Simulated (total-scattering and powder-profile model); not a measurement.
# Bi₁₄SO₂₄: the same G(r) from short and from long data

Bi₁₄SO₂₄, monoclinic, space group Cm (No. 8); a = 12.254 Å, b = 17.183 Å, c = 8.661 Å and β = 134.9° (computed by DFT). G(r) was computed from the structure for neutrons, with the data cut at Q = 8 and 35 Å⁻¹.

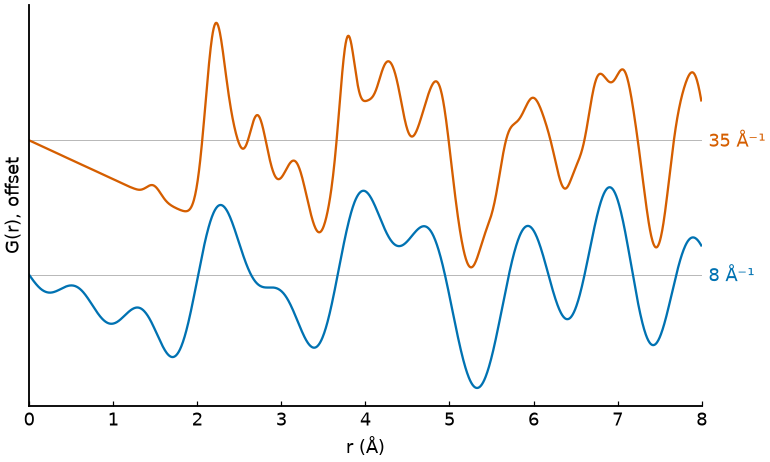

Two distances can be told apart only if they differ by about π/Q_max, which is 0.39 Å at 8 Å⁻¹ and 0.09 Å at 35 Å⁻¹. Thermal motion sets another limit: the pairs at the first distance alone give a peak about 0.20 Å wide, however far the data go. The cut also leaves ripples around every peak, with a period of about 2π/Q_max, 0.79 Å in the lowest curve. They are no distances, though they look like small peaks. Whether Bi₁₄SO₂₄ takes this structure at room conditions isn't tested here.
